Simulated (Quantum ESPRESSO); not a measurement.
**Energy-loss spectra of NaCl at finite momentum**

What would EELS show for NaCl at finite q? The cell comes from an older database entry, whose edges can differ from later determinations, mostly by under a per cent.

Program: Quantum ESPRESSO 7.5. Level of theory: DFT, PBE, plane waves with norm-conserving potentials (PseudoDojo), scalar-relativistic, Liouville-Lanczos linear response at finite momentum transfer. Results are calculated unless marked as measured.

The database entry behind the starting cell differs from later determinations by our own check (an axis about 0.4 % short against later determinations), so it need not match the best structure at ambient conditions.

## 1. Starting point

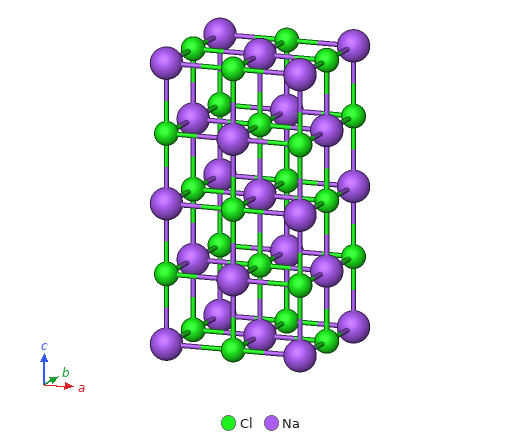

The starting structure, seen slightly off an axis (chlorine green, sodium purple). 1×1×2 cells are drawn. This picture shows the conventional cell, with its axes. Some periodic images of atoms are drawn too.

## 2. Ground state

The self-consistent density comes first; it also tells whether there is a gap, which decides the occupations and the need for a Drude term.

This step: DFT, PBE, plane waves with norm-conserving potentials (PseudoDojo), scalar-relativistic, ground state (Quantum ESPRESSO 7.5).

Contents of scf.in:

```
&control
  calculation = 'scf'
  prefix = 'x'
  outdir = './tmp'
  pseudo_dir = './'
  verbosity = 'high'
/
&system
  ibrav = 0
  nat = 2
  ntyp = 2
  ecutwfc = 90
  occupations = 'smearing'
  smearing = 'fd'
  degauss = 0.003675
  nbnd = 12
/
&electrons
  conv_thr = 1e-09
  electron_maxstep = 100
/
ATOMIC_SPECIES
  Cl 1.0 Cl.upf
  Na 1.0 Na.upf
CELL_PARAMETERS angstrom
  0.000000000000 2.810000000000 2.810000000000
  2.810000000000 0.000000000000 2.810000000000
  2.810000000000 2.810000000000 0.000000000000
ATOMIC_POSITIONS crystal
  Cl 0.500000000000 0.500000000000 0.500000000000
  Na 0.000000000000 0.000000000000 0.000000000000
K_POINTS automatic
  7 7 7 0 0 0
```

On the command line:

```console
> mpirun -n 4 pw.x -nk 4 -in scf.in
```

Output:

```text
for quantum simulation of materials; please cite

     using ibrav=0 with symmetry is DISCOURAGED, use correct ibrav instead

     G-vector sticks info
     --------------------
     sticks:   dense  smooth     PW     G-vecs:    dense   smooth      PW
     Sum        1393    1393    409                34621    34621    5329

     Using Slab Decomposition

     bravais-lattice index     =            0
     lattice parameter (alat)  =       7.5097  a.u.
[...]
hartree contribution      =      41.26413668 Ry
     xc contribution           =     -22.84144338 Ry
     ewald contribution        =     -69.05088543 Ry

     convergence has been achieved in   8 iterations

     XML data file, charge density, pseudopotentials, collected wavefunctions

                                        0.00s GPU  (     177 calls)

=------------------------------------------------------------------------------=
   JOB DONE.
=------------------------------------------------------------------------------=
[key lines of the parts left out:]
!    total energy              =    -124.49261989 Ry
the Fermi energy is     3.9763 ev
```

Elapsed: 4.2 s, on 4 MPI ranks of Arm Neoverse V2, shared host; peak memory 0.07 GiB.

Numbers from this step:

* total energy: -124.5 Ry
* gap on the k-mesh: 5.150 eV
* direct gap on the mesh: 5.150 eV

There is a gap, 5.15 eV on this mesh (points off the mesh can give less).

## 3. Ground state with the final occupations

The ground state once more, with the occupations that the first run showed to fit.

Edit scf.in of step 2 so:

```diff
@@ -12,6 +12,3 @@
   ecutwfc = 90
-  occupations = 'smearing'
-  smearing = 'fd'
-  degauss = 0.003675
-  nbnd = 12
+  occupations = 'fixed'
 /
```

On the command line:

```console
> mpirun -n 4 pw.x -nk 4 -in scf.in
```

Output:

```text
[banner, memory and clock lines left out]

     using ibrav=0 with symmetry is DISCOURAGED, use correct ibrav instead

     G-vector sticks info

     bravais-lattice index     =            0
     lattice parameter (alat)  =       7.5097  a.u.
     unit-cell volume          =     299.4646 (a.u.)^3
     number of atoms/cell      =            2
     number of atomic types    =            2
     number of electrons       =        16.00
     number of Kohn-Sham states=            8
[...]
!    total energy              =    -124.49261989 Ry
     estimated scf accuracy    <          2.8E-10 Ry

     The total energy is the sum of the following terms:
     one-electron contribution =     -73.86441429 Ry
     hartree contribution      =      41.26411552 Ry
     xc contribution           =     -22.84143570 Ry
     ewald contribution        =     -69.05088543 Ry

     convergence has been achieved in  10 iterations

     XML data file, charge density, pseudopotentials, collected wavefunctions

                                        0.00s GPU  (     169 calls)
```

Elapsed: 3.5 s, on 4 MPI ranks; peak memory 0.08 GiB; 14 s of CPU time.

## 4. Loss function, TDDFT

At finite momentum transfer the loss function −Im 1/ε shows plasmons and single-particle transitions.

This step: DFT, PBE, plane waves with norm-conserving potentials (PseudoDojo), scalar-relativistic, Liouville-Lanczos linear response at finite momentum transfer (Quantum ESPRESSO 7.5).

Contents of eels.in:

```
&lr_input
  prefix = 'x'
  outdir = './tmp'
  restart = .false.
/
&lr_control
  calculator = 'lanczos'
  itermax = 300
  q1 = 0.18974
  q2 = 0.0
  q3 = 0.0
  approximation = 'TDDFT'
  pseudo_hermitian = .true.
/
```

Contents of spectrum.in:

```
&lr_input
  prefix = 'x'
  outdir = './tmp'
  eels = .true.
  itermax0 = 300
  itermax = 20000
  extrapolation = 'osc'
  epsil = 0.02205
  units = 1
  start = 0.0
  end = 40
  increment = 0.08
/
```

On the command line:

```console
> mpirun -n 4 turbo_eels.x -nk 4 -in eels.in
> turbo_spectrum.x -in spectrum.in
```

Output:

```text
[banner, memory and clock lines left out]

     IMPORTANT: XC functional enforced from input :
     Exchange-correlation= PBE
                           (   1   4   3   4   0   0   0)
     Any further DFT definition will be discarded

     G-vector sticks info

     I. Timrov, N. Vast, R. Gebauer, and S. Baroni,
     Electron energy loss and inelastic x-ray scattering cross sections
     from time-dependent density-functional perturbation theory
     Phys. Rev. B 88, 064301 (2013); ibid. 91, 139901 (2015).

     I. Timrov, N. Vast, R. Gebauer, and S. Baroni,
     to time-dependent density-functional perturbation theory
     Comp. Phys. Commun. 196, 460 (2015).

     O. Motornyi, N. Vast, I. Timrov, O. Baseggio, S. Baroni, and A. Dal Corso
     Electron energy loss spectroscopy of bulk gold with ultrasoft
     pseudopotentials and the Liouville-Lanczos method
     Phys. Rev. B  102, 035156 (2020).

     Using the TDDFT approximation

     Transferred momentum: q = (   0.18974   0.00000   0.00000  ) in units 2*pi/a

     G-vector sticks info

     bravais-lattice index     =            0
     lattice parameter (alat)  =       7.5097  a.u.
     unit-cell volume          =     299.4646 (a.u.)^3
     number of atoms/cell      =            2
     number of atomic types    =            2
     number of electrons       =        16.00
     number of Kohn-Sham states=            8
     kinetic-energy cutoff     =      90.0000  Ry
     charge density cutoff     =     360.0000  Ry
     Exchange-correlation= PBE
                           (   1   4   3   4   0   0   0)

     celldm(1)=   7.509658  celldm(2)=   0.000000  celldm(3)=   0.000000
     celldm(4)=   0.000000  celldm(5)=   0.000000  celldm(6)=   0.000000

     crystal axes: (cart. coord. in units of alat)
               a(1) = (   0.000000   0.707107   0.707107 )
               a(2) = (   0.707107   0.000000   0.707107 )
               a(3) = (   0.707107   0.707107   0.000000 )

     reciprocal axes: (cart. coord. in units 2 pi/alat)
               b(1) = ( -0.707107  0.707107  0.707107 )
               b(2) = (  0.707107 -0.707107  0.707107 )
               b(3) = (  0.707107  0.707107 -0.707107 )

     ./Cl.upf
     Pseudo is Norm-conserving + core correction, Zval =  7.0
     Generated using ONCVPSP code by D. R. Hamann
     Using radial grid of 1028 points,  6 beta functions with:
                l(1) =   0
                l(2) =   0
                l(3) =   1
                l(4) =   1
                l(5) =   2
                l(6) =   2

     ./Na.upf
     Pseudo is Norm-conserving, Zval =  9.0
     Generated using ONCVPSP code by D. R. Hamann
     Using radial grid of 1992 points,  4 beta functions with:
                l(1) =   0
                l(2) =   0
                l(3) =   1
                l(4) =   1

     atomic species   valence    mass     pseudopotential
     Cl                7.00     1.00000     Cl( 1.00)
     Na                9.00     1.00000     Na( 1.00)

     48 Sym. Ops., with inversion, found

   Cartesian axes

     site n.     atom                  positions (alat units)
         1        Cl     tau(   1) = (   0.7071068   0.7071068   0.7071068  )
         2        Na     tau(   2) = (   0.0000000   0.0000000   0.0000000  )

     number of k points=   140

     Number of k-points >= 100: set verbosity='high' to print them.

     Dense  grid:    34621 G-vectors     FFT dimensions: (  45,  45,  45)

     The potential is recalculated from file :

     Starting wfcs are    9 atomic wfcs

     Band Structure Calculation
     Davidson diagonalization with overlap

     ethr =  1.00E-11,  avg # of iterations = 11.0

     End of band structure calculation

     Number of k-points >= 100: set verbosity='high' to print the bands.

     highest occupied level (ev):     1.1412

     XML data file, pseudopotentials, collected wavefunctions

     bravais-lattice index     =            0
     lattice parameter (a_0)   =       7.5097  a.u.
     unit-cell volume          =     299.4646 (a.u.)^3
     number of atoms/cell      =            2
     number of atomic types    =            2
     kinetic-energy cut-off    =      90.0000  Ry
     charge density cut-off    =     360.0000  Ry
     Exchange-correlation= PBE
                           (   1   4   3   4   0   0   0)

     celldm(1)=    7.50966  celldm(2)=    0.00000  celldm(3)=    0.00000
     celldm(4)=    0.00000  celldm(5)=    0.00000  celldm(6)=    0.00000

     crystal axes: (cart. coord. in units of a_0)
               a(1) = (  0.0000  0.7071  0.7071 )
               a(2) = (  0.7071  0.0000  0.7071 )
               a(3) = (  0.7071  0.7071  0.0000 )

     reciprocal axes: (cart. coord. in units 2 pi/a_0)
               b(1) = ( -0.7071  0.7071  0.7071 )
               b(2) = (  0.7071 -0.7071  0.7071 )
               b(3) = (  0.7071  0.7071 -0.7071 )

     Atoms inside the unit cell:

   Cartesian axes

     site n.  atom      mass           positions (a_0 units)
        1     Cl      1.0000   tau( 1) = (    0.70711    0.70711    0.70711  )
        2     Na      1.0000   tau( 2) = (    0.00000    0.00000    0.00000  )

      8 Sym.Ops. (no q -> -q+G )

                                    s                        frac. trans.

      isym =  1     identity

 cryst.   s( 1) = (     1          0          0      )
                  (     0          1          0      )
                  (     0          0          1      )

 cart.    s( 1) = (  1.0000000 -0.0000000  0.0000000 )
                  ( -0.0000000  1.0000000  0.0000000 )
                  ( -0.0000000  0.0000000  1.0000000 )

 cryst.   s( 2) = (    -1          0          0      )
                  (    -1          0          1      )
                  (    -1          1          0      )

 cart.    s( 2) = (  1.0000000  0.0000000 -0.0000000 )
                  ( -0.0000000 -1.0000000 -0.0000000 )
                  ( -0.0000000 -0.0000000 -1.0000000 )

 cryst.   s( 3) = (     0         -1          1      )
                  (     0          0          1      )
                  (    -1          0          1      )

 cart.    s( 3) = (  1.0000000 -0.0000000 -0.0000000 )
                  ( -0.0000000 -0.0000000  1.0000000 )
                  ( -0.0000000 -1.0000000  0.0000000 )

 cryst.   s( 4) = (     0          1         -1      )
                  (    -1          1          0      )
                  (     0          1          0      )

 cart.    s( 4) = (  1.0000000  0.0000000  0.0000000 )
                  ( -0.0000000  0.0000000 -1.0000000 )
                  ( -0.0000000  1.0000000 -0.0000000 )

 cryst.   s( 5) = (     0         -1          1      )
[...]
cart.    s( 5) = (  1.0000000 -0.0000000 -0.0000000 )
[...]
cryst.   s( 6) = (     0          1         -1      )
[...]
cart.    s( 6) = (  1.0000000  0.0000000  0.0000000 )
[...]
cryst.   s( 7) = (    -1          0          0      )
                  (    -1          1          0      )
                  (    -1          0          1      )

 cart.    s( 7) = (  1.0000000 -0.0000000  0.0000000 )
                  ( -0.0000000 -0.0000000 -1.0000000 )
                  ( -0.0000000 -1.0000000 -0.0000000 )

 cryst.   s( 8) = (     1          0          0      )
                  (     0          0          1      )
                  (     0          1          0      )

 cart.    s( 8) = (  1.0000000  0.0000000 -0.0000000 )
                  ( -0.0000000  0.0000000  1.0000000 )
                  ( -0.0000000  1.0000000  0.0000000 )

     G cutoff =  514.2605  (  34621 G-vectors)     FFT grid: ( 45, 45, 45)
     number of k points=   140
                       cart. coord. in units 2pi/a_0
        k(    1) = (   0.0000000   0.0000000   0.0000000), wk =   0.0058309
        k(    2) = (   0.1897400   0.0000000   0.0000000), wk =   0.0000000
        k(    3) = (   0.1010153   0.1010153  -0.1010153), wk =   0.0233236
        k(    4) = (   0.2907553   0.1010153  -0.1010153), wk =   0.0000000
        k(    5) = (   0.2020305   0.2020305  -0.2020305), wk =   0.0233236
        k(    6) = (   0.3917705   0.2020305  -0.2020305), wk =   0.0000000
        k(    7) = (   0.3030458   0.3030458  -0.3030458), wk =   0.0233236
        k(    8) = (   0.4927858   0.3030458  -0.3030458), wk =   0.0000000
        k(    9) = (   0.2020305  -0.0000000   0.0000000), wk =   0.0058309
        k(   10) = (   0.3917705  -0.0000000   0.0000000), wk =   0.0000000
        k(   11) = (   0.3030458   0.1010153  -0.1010153), wk =   0.0233236
        k(   12) = (   0.4927858   0.1010153  -0.1010153), wk =   0.0000000
        k(   13) = (   0.4040610   0.2020305  -0.2020305), wk =   0.0233236
        k(   14) = (   0.5938010   0.2020305  -0.2020305), wk =   0.0000000
        k(   15) = (  -0.2020305  -0.4040610   0.4040610), wk =   0.0233236
        k(   16) = (  -0.0122905  -0.4040610   0.4040610), wk =   0.0000000
[...]
k(  133) = (   0.6060915   0.4040610   0.0000000), wk =   0.0233236
        k(  134) = (   0.7958315   0.4040610   0.0000000), wk =   0.0000000
        k(  135) = (  -0.6060915   0.4040610   0.0000000), wk =   0.0233236
        k(  136) = (  -0.4163515   0.4040610   0.0000000), wk =   0.0000000
        k(  137) = (  -0.4040610   0.6060915  -0.0000000), wk =   0.0233236
        k(  138) = (  -0.2143210   0.6060915  -0.0000000), wk =   0.0000000
        k(  139) = (   0.4040610   0.6060915   0.0000000), wk =   0.0233236
        k(  140) = (   0.5938010   0.6060915   0.0000000), wk =   0.0000000

     ./Cl.upf
     Pseudo is Norm-conserving + core correction, Zval =  7.0
     Generated using ONCVPSP code by D. R. Hamann
     Using radial grid of 1028 points,  6 beta functions with:
                l(1) =   0
                l(2) =   0
                l(3) =   1
                l(4) =   1
                l(5) =   2
                l(6) =   2

     ./Na.upf
     Pseudo is Norm-conserving, Zval =  9.0
     Generated using ONCVPSP code by D. R. Hamann
     Using radial grid of 1992 points,  4 beta functions with:
                l(1) =   0
                l(2) =   0
                l(3) =   1
                l(4) =   1

     LANCZOS LINEAR-RESPONSE SPECTRUM CALCULATION

     Using the pseudo-Hermitian Lanczos algorithm

     Number of Lanczos iterations =    300

     Lanczos iteration:      1
     alpha(00000001)=  0.000000
     beta (00000001)=  0.465175
     gamma(00000001)=  0.465175
     z1=       1  0.000000000000000E+00  0.000000000000000E+00

     Lanczos iteration:      2
     alpha(00000002)=  0.000000
     beta (00000002)= 12.587384
     gamma(00000002)= 12.587384
     z1=       1  0.369556320015371E-01 -0.749763068664701E-18

     Lanczos iteration:      3
     alpha(00000003)=  0.000000
     beta (00000003)= 29.099629
     gamma(00000003)= 29.099629
     z1=       1  0.000000000000000E+00  0.000000000000000E+00

     Lanczos iteration:      4
     alpha(00000004)=  0.000000
     beta (00000004)= 31.854281
     gamma(00000004)= 31.854281
     z1=       1 -0.337598324653453E-01  0.150417376866014E-14

     Lanczos iteration:      5
     alpha(00000005)=  0.000000
     beta (00000005)= 38.757772
     gamma(00000005)= 38.757772
     z1=       1  0.000000000000000E+00  0.000000000000000E+00

     Lanczos iteration:      6
     alpha(00000006)=  0.000000
     beta (00000006)= 44.441787
     gamma(00000006)= 44.441787
     z1=       1  0.294420179560048E-01 -0.236344452766990E-14

     Lanczos iteration:      7
     alpha(00000007)=  0.000000
     beta (00000007)= 50.532583
     gamma(00000007)= 50.532583
     z1=       1  0.000000000000000E+00  0.000000000000000E+00

     Lanczos iteration:      8
     alpha(00000008)=  0.000000
     beta (00000008)= 49.505593
     gamma(00000008)= 49.505593
     z1=       1 -0.300527900424467E-01  0.326984969113378E-14

     Lanczos iteration:      9
     alpha(00000009)=  0.000000
     beta (00000009)= 46.268551
     gamma(00000009)= 46.268551
     z1=       1  0.000000000000000E+00  0.000000000000000E+00

     Lanczos iteration:     10
     alpha(00000010)=  0.000000
     beta (00000010)= 43.576506
     gamma(00000010)= 43.576506
     z1=       1  0.319093744649370E-01 -0.449568685320553E-14

[... 280 further cycles ...]
     Lanczos iteration:    291
     alpha(00000291)=  0.000000
     beta (00000291)= 46.263623
     gamma(00000291)= 46.263623
     z1=       1  0.000000000000000E+00  0.000000000000000E+00

     Lanczos iteration:    292
     alpha(00000292)=  0.000000
     beta (00000292)= 47.167752
     gamma(00000292)= 47.167752
     z1=       1 -0.488064089448921E-02  0.552939441577663E-14

     Lanczos iteration:    293
     alpha(00000293)=  0.000000
     beta (00000293)= 46.169640
     gamma(00000293)= 46.169640
     z1=       1  0.000000000000000E+00  0.000000000000000E+00

     Lanczos iteration:    294
     alpha(00000294)=  0.000000
     beta (00000294)= 46.912802
     gamma(00000294)= 46.912802
     z1=       1  0.480332496254903E-02 -0.637741168896152E-14

     Lanczos iteration:    295
     alpha(00000295)=  0.000000
     beta (00000295)= 46.319677
     gamma(00000295)= 46.319677
     z1=       1  0.000000000000000E+00  0.000000000000000E+00

     Lanczos iteration:    296
     alpha(00000296)=  0.000000
     beta (00000296)= 47.150407
     gamma(00000296)= 47.150407
     z1=       1 -0.471869648320842E-02  0.718187518942409E-14

     Lanczos iteration:    297
     alpha(00000297)=  0.000000
     beta (00000297)= 46.405194
     gamma(00000297)= 46.405194
     z1=       1  0.000000000000000E+00  0.000000000000000E+00

     Lanczos iteration:    298
     alpha(00000298)=  0.000000
     beta (00000298)= 47.024884
     gamma(00000298)= 47.024884
     z1=       1  0.465651388444824E-02 -0.799919397899976E-14

     Lanczos iteration:    299
     alpha(00000299)=  0.000000
     beta (00000299)= 46.455884
     gamma(00000299)= 46.455884
     z1=       1  0.000000000000000E+00  0.000000000000000E+00

     Lanczos iteration:    300
     alpha(00000300)=  0.000000
     beta (00000300)= 46.914147
     gamma(00000300)= 46.914147
     z1=       1 -0.461102849120443E-02  0.882152263959543E-14
     End of Lanczos iterations

     Finished linear response calculation...

                                        0.00s GPU  (     150 calls)
                                        0.00s GPU  (    2700 calls)

     US routines

     EELS routines
                                        0.00s GPU  (     150 calls)
```

It took 2.4 min on 4 MPI ranks; peak memory 0.18 GiB; 9.7 min of CPU time.

Numbers from this step:

| Item | Value |
| --- | --- |
| f-sum rule violated by | 58.94 % |
| centre of weight of the strongest loss peak in the window | 17.67 eV |

(Continued in part 2 of 2.)

[Machine, clock, banner and «Message from routine» lines are left out of the logs.]

[Logs are printed without paths, hosts, clocks, repeated set-up lines and the standing remarks that a program may print on its own settings, such as how far it seeks lower states.]

[Hosts, paths, dates, database ids (printed as entryN), source tags and the programs' standing remarks are cut or masked in the printed files.]
